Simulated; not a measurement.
**SiH5 (doublet): one geometry, many settings at distance H1–H2 along a hydrogen transfer = 0.793 Å**

Aim: run SiH5 (doublet) at one geometry under a spread of methods and options, and see what each costs and gives.

The runs use an electronic-structure code, Gaussian basis; the settings change from run to run.

9 further runs of the same task are left out: 2 for a mislabelled method, 6 that didn't finish, 1 set aside as unsound or not needed.

## 1. The geometry

The geometry derives from fragments relaxed apart (PBE0/def2-TZVP) and kept rigid, so it is no stationary point. A hydrogen atom is moved between rigid fragments.

6 atoms, charge 0, spin multiplicity 2.

Atoms are counted from 1 here; the program's logs count them from 0.

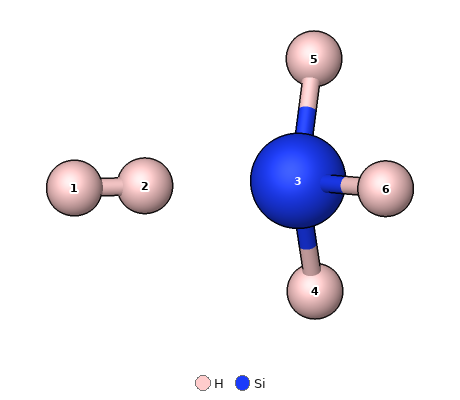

The structure; hydrogen pink, silicon blue; atoms are numbered from 1 in the order of the file.

## 2. HF/6-31G

The input, in.yaml:

```yaml
crystal:
  periodic: [false, false, false]
  atoms:
    - {symbol: H, position_ang: [-2.429969, 0.000000, -0.000001]}
    - {symbol: H, position_ang: [-1.636969, 0.000000, -0.000001]}
    - {symbol: Si, position_ang: [0.088031, 0.000000, 0.000000]}
    - {symbol: H, position_ang: [0.538005, -1.416253, 0.000001]}
    - {symbol: H, position_ang: [0.538006, 0.708126, -1.226511]}
    - {symbol: H, position_ang: [0.538004, 0.708127, 1.226511]}
basis:
  gaussian: {orbitals: 6-31G}
magnetization: {spin_polarized: false, initial_magnetization: 1}
hamiltonian: {xc: hf}
accuracy: high
output: {orbitals: {seedname: orbitals}}
```

Run with:

```bash
> dft run in.yaml --threads 1 --pin off --events-out ev --progress --plain --max-ram 2393MiB
```

The program printed:

```text
Functional definition: HF
  name "HF"
  cite "Fock, Z. Phys. 61, 126 (1930) doi:10.1007/BF01340294"
  parent pbe
  exchange = exact_x
  correlation = 0
538 factors; integrals over basis functions are off by at most 4.7e-9 eV
mean field evaluation 1: about -7935.7361 eV, gradient 7.8e0 eV
mean field evaluation 2: about -7935.7386 eV, gradient 7.8e0 eV
mean field evaluation 4: about -7936.1485 eV, gradient 2.7e-1 eV
mean field evaluation 8: about -7936.1497 eV, gradient 2.2e-7 eV
mean field -7936.14967456 eV, -291.6481212246 hartree, gradient 3.0e-8 eV, S^2 0.750000; 0 other end points of the search recorded, 0 dependent functions left out
reference -7936.14967456 eV, -291.6481212246 hartree; 10, 9 occupied and 13, 14 virtual orbitals, 538 factors
Total energy: -7936.14967456 eV, -291.6481212246 hartree
```

Wall time 0.18 s (1 thread of Intel Xeon Platinum 8488C, shared host).

## 3. NEVPT4(SD)(5,3)/6-31G*

Edit in.yaml of step 2 so:

```diff
@@ -10,6 +10,5 @@
 basis:
-  gaussian: {orbitals: 6-31G}
+  gaussian: {orbitals: "6-31G*", fitting: {mean_field: def2-universal-jkfit}}
 magnetization: {spin_polarized: false, initial_magnetization: 1}
-hamiltonian: {xc: hf}
+correlation: {method: fic_nevpt4_sd, electrons: outside_noble_gas, active_space: {window: {electrons: 5, orbitals: 3}}}
 accuracy: high
-output: {orbitals: {seedname: orbitals}}
```

Same command.

The program printed:

```text
Functional definition: HF
  name "HF"
  cite "Fock, Z. Phys. 61, 126 (1930) doi:10.1007/BF01340294"
  parent pbe
  exchange = exact_x
  correlation = 0
218 factors; integrals over basis functions are off by at most 8.1e-2 eV
mean field evaluation 1: about -7936.6658 eV, gradient 9.2e0 eV
mean field evaluation 2: about -7937.1882 eV, gradient 2.3e0 eV
mean field evaluation 4: about -7937.2365 eV, gradient 1.1e-1 eV
mean field -7937.23661519 eV, -291.6880655560 hartree, gradient 1.7e-8 eV, S^2 0.750000; 0 other end points of the search recorded, 0 dependent functions left out
reference -7937.23661519 eV, -291.6880655560 hartree; 10, 9 occupied and 19, 20 virtual orbitals, 218 factors
state -7937.23661519 eV, -291.6880655560 hartree
state -7937.23661519 eV, -291.6880655560 hartree; corrected -7940.54115049 eV, -291.8095049885 hartree
WARN: 2 active orbitals are nearly empty or full. The corrections depend on them more than the energy does, and are more stable in an active space without them
Total energy: -7940.54115049 eV, -291.8095049885 hartree
```

It took 0.33 s on 1 thread of Intel Xeon Platinum 8488C, shared host.

From the report: 2 determinants; active occupations 2.00, 2.00, 1.00. The report marks this result as in doubt.

## 4. BCCD(T)/6-31G

Edit in.yaml of step 3 so:

```diff
@@ -10,5 +10,5 @@
 basis:
-  gaussian: {orbitals: "6-31G*", fitting: {mean_field: def2-universal-jkfit}}
+  gaussian: {orbitals: 6-31G}
 magnetization: {spin_polarized: false, initial_magnetization: 1}
-correlation: {method: fic_nevpt4_sd, electrons: outside_noble_gas, active_space: {window: {electrons: 5, orbitals: 3}}}
-accuracy: high
+hamiltonian: {xc: {name: PBE0}}
+correlation: {method: bccd_t, electrons: all}
```

Launched as before.

The program printed:

```text
Functional definition: PBE0
  name "PBE0"
  cite "Adamo & Barone, J. Chem. Phys. 110, 6158 (1999) doi:10.1063/1.478522"
  cite "Perdew, Burke & Ernzerhof, Phys. Rev. Lett. 77, 3865 (1996) doi:10.1103/PhysRevLett.77.3865"
  parent pbe
  parameter a = 0.25
  parameter kappa = 0.804
  parameter beta = 0.06672455060314922
  exchange = (1 - a)*pbe_x(kappa = kappa, mu = beta*pi^2/3) + a*exact_x
  correlation = pbe_c(beta = beta)
300 factors; integrals over basis functions are off by at most 8.2e-4 eV
mean field evaluation 1: about -7950.9263 eV, gradient 4.4e0 eV
mean field evaluation 2: about -7950.9221 eV, gradient 4.4e0 eV
mean field evaluation 4: about -7951.0193 eV, gradient 5.1e-1 eV
mean field evaluation 8: about -7951.0205 eV, gradient 8.8e-4 eV
mean field -7951.02045151 eV, -292.1946121977 hartree, gradient 5.1e-6 eV, S^2 0.750000; 0 other end points of the search recorded, 0 dependent functions left out
mean field evaluation 16: about -7935.7463 eV, gradient 6.6e0 eV
reference -7936.00560611 eV, -291.6428268069 hartree; 10, 9 occupied and 13, 14 virtual orbitals, 300 factors
second order -2.05657345 eV of doubles, -0.19982761 eV of singles
cycle   1  -2.72840307 eV  change   -4.8e-1 eV  update   5.4e-2
cycle   2  -2.93745721 eV  change   -2.1e-1 eV  update   2.1e-2
cycle   3  -2.94537068 eV  change   -7.9e-3 eV  update   5.1e-3
cycle   4  -2.94680033 eV  change   -1.4e-3 eV  update   1.8e-3
cycle   5  -2.94671949 eV  change    8.1e-5 eV  update   6.7e-4
cycle   6  -2.94679894 eV  change   -7.9e-5 eV  update   2.1e-4
cycle   7  -2.94685901 eV  change   -6.0e-5 eV  update   7.1e-5
cycle   8  -2.94684758 eV  change    1.1e-5 eV  update   2.4e-5
perturbative correction -0.03056894 eV, -0.0011233879 hartree
Total energy: -7938.98302264 eV, -291.7522448460 hartree
```

Wall time 0.93 s (1 thread of Intel Xeon Platinum 8488C, shared host).

From the report: correlation -2.9774 eV; largest double amplitude 0.04.

## 5. All runs side by side

Where basis and cores are those of an earlier FCI/6-31G run (-7938.9003 eV), and the state is the same kind, the miss against it is given. † marks a result that the program doubts.

```csv
level,correlated,functions,energy (eV),from FCI (meV),time
HF/6-31G,,23,-7936.1497,2750.6,0.18 s
"NEVPT4(SD)(5,3)/6-31G* †",outside noble gas,29,-7940.5412,,0.33 s
BCCD(T)/6-31G (on PBE0 orbitals),all,23,-7938.9830,,0.93 s
```

## 6. What came out

| quantity | value |
| --- | --- |
| runs | 3 |
| quickest | HF/6-31G, 0.18 s |
| slowest | BCCD(T)/6-31G (on PBE0 orbitals), 0.93 s |

Total energies in different bases, with other cores or another treatment of relativity can't be set against each other. BCCD(T)/6-31G (on PBE0 orbitals) took 5 times as long as HF/6-31G; the jobs differ in more than the method. Hartree-Fock, CASSCF and CASCI lack dynamic correlation by design.
